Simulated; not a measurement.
## Molecular dynamics, with input and output: CH4GeOS (part 1 of 2)

System: CH4GeOS, SMILES O=[C](S)[GeH3].
Method: RKS BLYP/def2-SVP.

The geometry comes from this level: PBE0-D4/def2-TZVP. Figures and captions count atoms from 1; the log counts them from 0 in places.

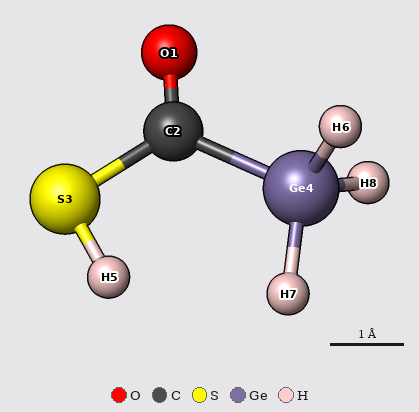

**Figure 1.** The input geometry (ball-and-stick view, seen at a tilt; atoms are numbered from 1 in the order of the input). Sticks mark near contacts. Bond lengths as drawn: C–Ge 2.01 Å, C–O 1.20 Å, C–S 1.79 Å, Ge–H 1.53 to 1.54 Å and H–S 1.34 Å.

## The input
```yaml
crystal:
  periodic: [false, false, false]
  atoms:
    - {symbol: O, position_ang: [0.617593, -1.009884, 1.785904]}
    - {symbol: C, position_ang: [0.665656, -0.354650, 0.785630]}
    - {symbol: S, position_ang: [2.210225, 0.388338, 0.274134]}
    - {symbol: Ge, position_ang: [-0.981105, -0.059913, -0.325398]}
    - {symbol: H, position_ang: [1.730830, 0.960156, -0.841104]}
    - {symbol: H, position_ang: [-1.946107, 0.784496, 0.514215]}
    - {symbol: H, position_ang: [-0.623189, 0.672069, -1.628951]}
    - {symbol: H, position_ang: [-1.581802, -1.437714, -0.620327]}
basis:
  gaussian: {orbitals: def2-SVP}
hamiltonian: {xc: {name: BLYP}}
md: {timestep: 0.5 fs, n_steps: 30, ensemble: nve, temperature: 300, initial_velocities: maxwell_boltzmann, seed: 755}
```

Hardware: 4 threads of Arm Neoverse V2, 23 GiB of memory available, shared host.

Launched with:
```bash
dft run in.yaml --threads 4 --pin off --events-out ev --progress --plain --max-ram 10444MiB
```

## Output
```
Functional definition: BLYP
  name "BLYP"
  cite "Becke, Phys. Rev. A 38, 3098 (1988) doi:10.1103/PhysRevA.38.3098"
  cite "Lee, Yang & Parr, Phys. Rev. B 37, 785 (1988) doi:10.1103/PhysRevB.37.785"
  parameter beta = 0.0042
  parameter a = 0.04918
  parameter b = 0.132
  parameter c = 0.2533
  parameter d = 0.349
  exchange = b88_x(beta = beta)
  correlation = lyp_c(a = a, b = b, c = c, d = d)
1089 factors; their error is unknown
mean field evaluation 1: about -70483.0074 eV, gradient 5.9e1 eV
mean field evaluation 2: about -70379.7759 eV, gradient 1.8e2 eV
mean field evaluation 4: about -70488.8582 eV, gradient 2.5e1 eV
mean field evaluation 8: about -70489.9824 eV, gradient 1.6e-1 eV
mean field evaluation 16: about -70489.9181 eV, gradient 1.4e-4 eV
mean field -70489.91807969 eV, -2590.4567096460 hartree, gradient 3.1e-5 eV, S^2 0.000000; 0 other end points of the search recorded, 0 dependent functions left out
the calculation of the forces begins
reference -70489.91838569 eV, -2590.4567208915 hartree; 33, 33 occupied and 65, 65 virtual orbitals, 1089 factors
md step     0: t =     0.00 fs  T =   300.0 K  F+E_penalty+E_count = -70489.91807969 eV  E_kin = 0.232668 eV  conserved = -70489.68541169 eV  (27 SCF iters)
these checks for a lower state are left out or cut short: starts, cluster_reference, orbital_swaps, neighbouring_geometries, increment
1089 factors; their error is unknown
mean field -70489.91495052 eV, -2590.4565946512 hartree, gradient 1.2e-5 eV, S^2 0.000000; 0 other end points of the search recorded, 0 dependent functions left out
the calculation of the forces begins
reference -70489.91525650 eV, -2590.4566058959 hartree; 33, 33 occupied and 65, 65 virtual orbitals, 1089 factors
md step     1: t =     0.50 fs  T =   296.0 K  F+E_penalty+E_count = -70489.91495052 eV  E_kin = 0.229583 eV  conserved = -70489.68536776 eV  (30 SCF iters)
[... from here on the SCF iterations and repeated set-up lines of each step are left out, up to the last step ...]
md step     2: t =     1.00 fs  T =   290.0 K  F+E_penalty+E_count = -70489.91024194 eV  E_kin = 0.224921 eV  conserved = -70489.68532080 eV  (30 SCF iters)
md step     3: t =     1.50 fs  T =   282.9 K  F+E_penalty+E_count = -70489.90467062 eV  E_kin = 0.219383 eV  conserved = -70489.68528796 eV  (30 SCF iters)
md step     4: t =     2.00 fs  T =   275.2 K  F+E_penalty+E_count = -70489.89873254 eV  E_kin = 0.213451 eV  conserved = -70489.68528112 eV  (30 SCF iters)
md step     5: t =     2.50 fs  T =   267.2 K  F+E_penalty+E_count = -70489.89252582 eV  E_kin = 0.207225 eV  conserved = -70489.68530051 eV  (30 SCF iters)
md step     6: t =     3.00 fs  T =   258.4 K  F+E_penalty+E_count = -70489.88573845 eV  E_kin = 0.200401 eV  conserved = -70489.68533726 eV  (30 SCF iters)
md step     7: t =     3.50 fs  T =   248.1 K  F+E_penalty+E_count = -70489.87779579 eV  E_kin = 0.192422 eV  conserved = -70489.68537425 eV  (30 SCF iters)
md step     8: t =     4.00 fs  T =   235.6 K  F+E_penalty+E_count = -70489.86811556 eV  E_kin = 0.182720 eV  conserved = -70489.68539527 eV  (30 SCF iters)
md step     9: t =     4.50 fs  T =   220.4 K  F+E_penalty+E_count = -70489.85636095 eV  E_kin = 0.170972 eV  conserved = -70489.68538936 eV  (30 SCF iters)
md step    10: t =     5.00 fs  T =   202.8 K  F+E_penalty+E_count = -70489.84261200 eV  E_kin = 0.157258 eV  conserved = -70489.68535390 eV  (30 SCF iters)
md step    11: t =     5.50 fs  T =   183.2 K  F+E_penalty+E_count = -70489.82741090 eV  E_kin = 0.142117 eV  conserved = -70489.68529388 eV  (30 SCF iters)
md step    12: t =     6.00 fs  T =   163.1 K  F+E_penalty+E_count = -70489.81168868 eV  E_kin = 0.126469 eV  conserved = -70489.68521941 eV  (30 SCF iters)
md step    13: t =     6.50 fs  T =   143.7 K  F+E_penalty+E_count = -70489.79660950 eV  E_kin = 0.111467 eV  conserved = -70489.68514263 eV  (30 SCF iters)
md step    14: t =     7.00 fs  T =   126.8 K  F+E_penalty+E_count = -70489.78337946 eV  E_kin = 0.098304 eV  conserved = -70489.68507560 eV  (30 SCF iters)
md step    15: t =     7.50 fs  T =   113.5 K  F+E_penalty+E_count = -70489.77305815 eV  E_kin = 0.088031 eV  conserved = -70489.68502759 eV  (30 SCF iters)
md step    16: t =     8.00 fs  T =   105.0 K  F+E_penalty+E_count = -70489.76640428 eV  E_kin = 0.081399 eV  conserved = -70489.68500541 eV  (30 SCF iters)
md step    17: t =     8.50 fs  T =   101.5 K  F+E_penalty+E_count = -70489.76376719 eV  E_kin = 0.078755 eV  conserved = -70489.68501228 eV  (30 SCF iters)
md step    18: t =     9.00 fs  T =   103.1 K  F+E_penalty+E_count = -70489.76503533 eV  E_kin = 0.079988 eV  conserved = -70489.68504777 eV  (28 SCF iters)
md step    19: t =     9.50 fs  T =   109.0 K  F+E_penalty+E_count = -70489.76964378 eV  E_kin = 0.084536 eV  conserved = -70489.68510778 eV  (30 SCF iters)
md step    20: t =    10.00 fs  T =   117.9 K  F+E_penalty+E_count = -70489.77664209 eV  E_kin = 0.091458 eV  conserved = -70489.68518459 eV  (30 SCF iters)
md step    21: t =    10.50 fs  T =   128.4 K  F+E_penalty+E_count = -70489.78482033 eV  E_kin = 0.099553 eV  conserved = -70489.68526705 eV  (30 SCF iters)
md step    22: t =    11.00 fs  T =   138.7 K  F+E_penalty+E_count = -70489.79288712 eV  E_kin = 0.107545 eV  conserved = -70489.68534194 eV  (30 SCF iters)
md step    23: t =    11.50 fs  T =   147.4 K  F+E_penalty+E_count = -70489.79968160 eV  E_kin = 0.114286 eV  conserved = -70489.68539555 eV  (30 SCF iters)
md step    24: t =    12.00 fs  T =   153.4 K  F+E_penalty+E_count = -70489.80438988 eV  E_kin = 0.118973 eV  conserved = -70489.68541690 eV  (30 SCF iters)
md step    25: t =    12.50 fs  T =   156.4 K  F+E_penalty+E_count = -70489.80671833 eV  E_kin = 0.121319 eV  conserved = -70489.68539962 eV  (30 SCF iters)
md step    26: t =    13.00 fs  T =   156.8 K  F+E_penalty+E_count = -70489.80697633 eV  E_kin = 0.121629 eV  conserved = -70489.68534736 eV  (31 SCF iters)
md step    27: t =    13.50 fs  T =   155.7 K  F+E_penalty+E_count = -70489.80601632 eV  E_kin = 0.120744 eV  conserved = -70489.68527272 eV  (30 SCF iters)
md step    28: t =    14.00 fs  T =   154.5 K  F+E_penalty+E_count = -70489.80502829 eV  E_kin = 0.119832 eV  conserved = -70489.68519584 eV  (30 SCF iters)
md step    29: t =    14.50 fs  T =   154.8 K  F+E_penalty+E_count = -70489.80522702 eV  E_kin = 0.120089 eV  conserved = -70489.68513822 eV  (30 SCF iters)
these checks for a lower state are left out or cut short: starts, cluster_reference, orbital_swaps, neighbouring_geometries, increment
1089 factors; their error is unknown
mean field -70489.80752452 eV, -2590.4526468187 hartree, gradient 1.2e-5 eV, S^2 0.000000; 0 other end points of the search recorded, 0 dependent functions left out
the calculation of the forces begins
reference -70489.80783203 eV, -2590.4526581192 hartree; 33, 33 occupied and 65, 65 virtual orbitals, 1089 factors
1089 factors; their error is unknown
mean field evaluation 256: about -70489.8662 eV, gradient 1.9e0 eV
mean field -70489.80752452 eV, -2590.4526468187 hartree, gradient 1.2e-5 eV, S^2 0.000000; 1 other end points of the search recorded, 0 dependent functions left out
the calculation of the forces begins
reference -70489.80783203 eV, -2590.4526581192 hartree; 33, 33 occupied and 65, 65 virtual orbitals, 1089 factors
md step    30: t =    15.00 fs  T =   157.8 K  F+E_penalty+E_count = -70489.80752452 eV  E_kin = 0.122410 eV  conserved = -70489.68511457 eV  (28 SCF iters)
```

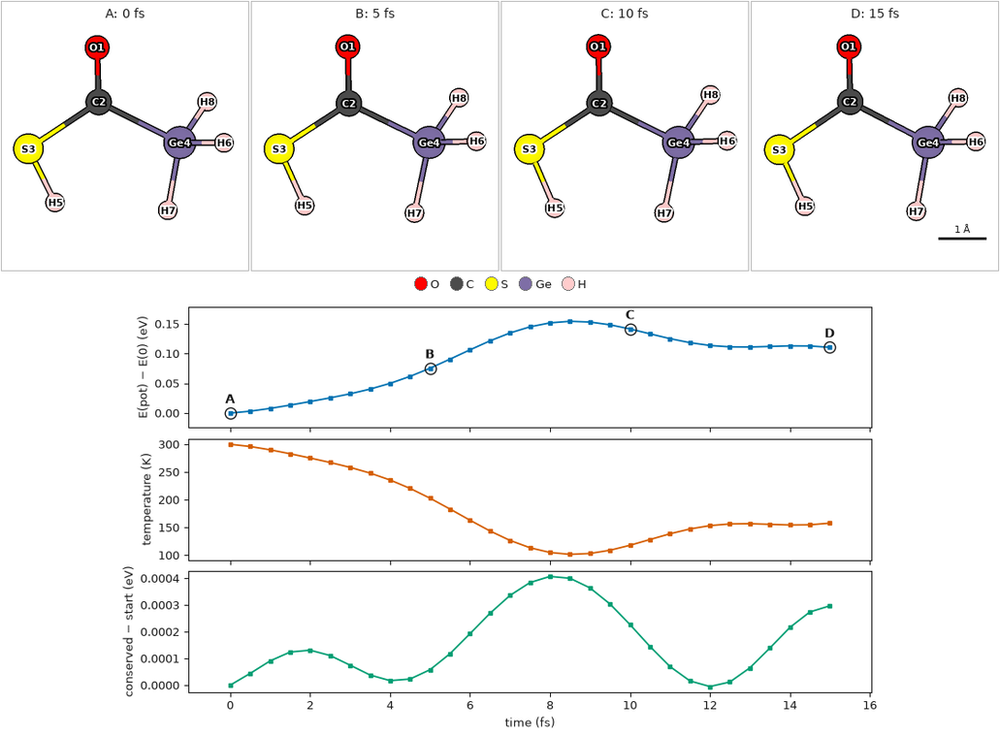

**Figure 2.** Frames of the molecular dynamics (ball-and-stick, seen at a tilt) above the curves, on which the letters mark them. The trajectory kept here has 31 frames over 15 fs. The temperature starts at 300 K, ranges from 102 to 300 K and averages 135 K over the second half. The potential energy ends 0.111 eV above its first value. The conserved quantity stays within 0.00041 eV. After an unweighted best fit of the last frame on the first, the root-mean-square displacement is 0.09 Å.

```
Total energy: -70489.80783203 eV, -2590.4526581192 hartree
Atom 0 at     0.572912    -1.031598     1.786391 Å, force     0.103989    -0.968836     1.646084 eV/Å
Atom 1 at     0.625778    -0.323090     0.829601 Å, force     0.113372     0.583480    -1.361977 eV/Å
Atom 2 at     2.185670     0.386005     0.237706 Å, force     1.289306    -0.257998     0.827834 eV/Å
Atom 3 at    -0.952982    -0.062518    -0.320448 Å, force    -0.989138     0.140292     0.196881 eV/Å
Atom 4 at     1.726299     1.156073    -0.743174 Å, force    -0.515853     0.411396    -0.642520 eV/Å
Atom 5 at    -1.992918     0.724730     0.495175 Å, force    -0.143745     0.246792     0.172511 eV/Å
Atom 6 at    -0.599222     0.770167    -1.551371 Å, force     0.032148    -0.000052    -0.496642 eV/Å
Atom 7 at    -1.615459    -1.441494    -0.506537 Å, force     0.109921    -0.155075    -0.342172 eV/Å
Dipole moment:    -0.114321     0.261455    -0.456531 e Å
```

## Trajectory as extended XYZ (Å, eV, eV/Å), 31 frames, from step=0 to step=30
```
8
Properties=species:S:1:pos:R:3:forces:R:3 step=0 time_fs=0.0 energy=-70489.91808 temperature=300.0
O     0.6176   -1.0099    1.7859   -0.1845  -0.9238   1.3757
C     0.6657   -0.3547    0.7856   -0.2182   0.4004  -0.7395
S     2.2102    0.3883    0.2741    0.9751   0.1976   0.1132
Ge   -0.9811   -0.0599   -0.3254   -0.0895   0.0294  -0.0933
H     1.7308    0.9602   -0.8411   -0.1316   0.2541  -0.4646
H    -1.9461    0.7845    0.5142   -0.2126   0.1451   0.1448
H    -0.6232    0.6721   -1.6290    0.0045   0.1458  -0.2779
H    -1.5818   -1.4377   -0.6203   -0.1433  -0.2485  -0.0583
8
Properties=species:S:1:pos:R:3:forces:R:3 step=1 time_fs=0.5 energy=-70489.91495 temperature=296.0
O     0.6160   -1.0111    1.7864   -0.1596  -0.7614   1.1388
C     0.6654   -0.3513    0.7848   -0.2526   0.2245  -0.5015
S     2.2082    0.3878    0.2730    1.0709   0.1329   0.2585
Ge   -0.9799   -0.0602   -0.3252   -0.0924   0.1672  -0.0692
H     1.7341    0.9662   -0.8339   -0.2010   0.3220  -0.5967
H    -1.9511    0.7800    0.5150   -0.1824   0.1444   0.1295
H    -0.6153    0.6833   -1.6240   -0.0240   0.0984  -0.2486
H    -1.5852   -1.4332   -0.6056   -0.1590  -0.3280  -0.1109
8
Properties=species:S:1:pos:R:3:forces:R:3 step=2 time_fs=1.0 energy=-70489.91024 temperature=290.0
O     0.6144   -1.0125    1.7870   -0.1336  -0.5874   0.8867
C     0.6650   -0.3478    0.7839   -0.2850   0.0386  -0.2492
S     2.2064    0.3873    0.2719    1.1472   0.0846   0.3661
Ge   -0.9787   -0.0605   -0.3251   -0.1053   0.3013  -0.0518
H     1.7368    0.9731   -0.8281   -0.2532   0.3721  -0.6902
H    -1.9566    0.7759    0.5162   -0.1456   0.1384   0.1083
H    -0.6076    0.6948   -1.6197   -0.0552   0.0459  -0.2109
H    -1.5889   -1.4295   -0.5911   -0.1693  -0.3935  -0.1591
8
Properties=species:S:1:pos:R:3:forces:R:3 step=3 time_fs=1.5 energy=-70489.90467 temperature=282.9
O     0.6128   -1.0139    1.7878   -0.1069  -0.4074   0.6280
C     0.6646   -0.3444    0.7829   -0.3152  -0.1517   0.0088
S     2.2045    0.3869    0.2708    1.2003   0.0589   0.4267
Ge   -0.9774   -0.0608   -0.3249   -0.1297   0.4256  -0.0401
H     1.7389    0.9808   -0.8240   -0.2842   0.3984  -0.7359
H    -1.9623    0.7722    0.5176   -0.1035   0.1280   0.0823
H    -0.5999    0.7064   -1.6158   -0.0883  -0.0102  -0.1676
H    -1.5930   -1.4267   -0.5771   -0.1725  -0.4414  -0.2022
8
Properties=species:S:1:pos:R:3:forces:R:3 step=4 time_fs=2.0 energy=-70489.89873 temperature=275.2
O     0.6112   -1.0154    1.7887   -0.0800  -0.2268   0.3708
C     0.6641   -0.3410    0.7819   -0.3428  -0.3412   0.2644
S     2.2028    0.3864    0.2697    1.2282   0.0598   0.4355
Ge   -0.9762   -0.0611   -0.3248   -0.1662   0.5346  -0.0329
H     1.7404    0.9895   -0.8216   -0.2922   0.3968  -0.7292
H    -1.9684    0.7687    0.5191   -0.0574   0.1140   0.0528
H    -0.5925    0.7179   -1.6124   -0.1222  -0.0683  -0.1214
H    -1.5976   -1.4250   -0.5635   -0.1674  -0.4689  -0.2399
8
Properties=species:S:1:pos:R:3:forces:R:3 step=5 time_fs=2.5 energy=-70489.89253 temperature=267.2
O     0.6096   -1.0170    1.7896   -0.0531  -0.0503   0.1221
C     0.6636   -0.3376    0.7810   -0.3675  -0.5252   0.5105
S     2.2012    0.3859    0.2687    1.2318   0.0884   0.3933
Ge   -0.9750   -0.0613   -0.3246   -0.2151   0.6241  -0.0290
H     1.7411    0.9991   -0.8210   -0.2779   0.3663  -0.6708
H    -1.9746    0.7655    0.5208   -0.0091   0.0977   0.0210
H    -0.5853    0.7293   -1.6092   -0.1561  -0.1265  -0.0749
H    -1.6026   -1.4244   -0.5504   -0.1530  -0.4744  -0.2721
8
Properties=species:S:1:pos:R:3:forces:R:3 step=6 time_fs=3.0 energy=-70489.88574 temperature=258.4
O     0.6079   -1.0185    1.7905   -0.0266   0.1179  -0.1120
C     0.6630   -0.3344    0.7802   -0.3889  -0.6997   0.7412
S     2.1997    0.3854    0.2676    1.2137   0.1430   0.3062
Ge   -0.9738   -0.0616   -0.3245   -0.2759   0.6911  -0.0272
H     1.7412    1.0096   -0.8219   -0.2439   0.3087  -0.5670
H    -1.9807    0.7625    0.5226    0.0399   0.0801  -0.0116
H    -0.5785    0.7404   -1.6063   -0.1889  -0.1833  -0.0305
H    -1.6079   -1.4250   -0.5381   -0.1293  -0.4578  -0.2990
8
Properties=species:S:1:pos:R:3:forces:R:3 step=7 time_fs=3.5 energy=-70489.87780 temperature=248.1
O     0.6063   -1.0200    1.7915   -0.0009   0.2745  -0.3268
C     0.6623   -0.3313    0.7795   -0.4069  -0.8612   0.9517
S     2.1982    0.3850    0.2667    1.1784   0.2189   0.1843
Ge   -0.9726   -0.0618   -0.3243   -0.3473   0.7343  -0.0262
H     1.7407    1.0208   -0.8243   -0.1949   0.2287  -0.4278
H    -1.9868    0.7597    0.5243    0.0879   0.0622  -0.0439
H    -0.5722    0.7511   -1.6034   -0.2197  -0.2370   0.0099
H    -1.6135   -1.4266   -0.5264   -0.0966  -0.4204  -0.3212
8
Properties=species:S:1:pos:R:3:forces:R:3 step=8 time_fs=4.0 energy=-70489.86812 temperature=235.6
O     0.6046   -1.0215    1.7923    0.0237   0.4166  -0.5183
C     0.6615   -0.3284    0.7790   -0.4212  -1.0071   1.1380
S     2.1969    0.3845    0.2657    1.1314   0.3098   0.0403
Ge   -0.9714   -0.0620   -0.3242   -0.4277   0.7542  -0.0250
H     1.7398    1.0326   -0.8276   -0.1363   0.1326  -0.2660
H    -1.9927    0.7571    0.5260    0.1336   0.0449  -0.0746
H    -0.5664    0.7612   -1.6005   -0.2477  -0.2864   0.0446
H    -1.6194   -1.4292   -0.5155   -0.0560  -0.3647  -0.3391
```

Cost: the run behind this (8 atoms in its input) took 22 s of wall time on 4 threads of Arm Neoverse V2. The machine was shared, and the program was a development build.
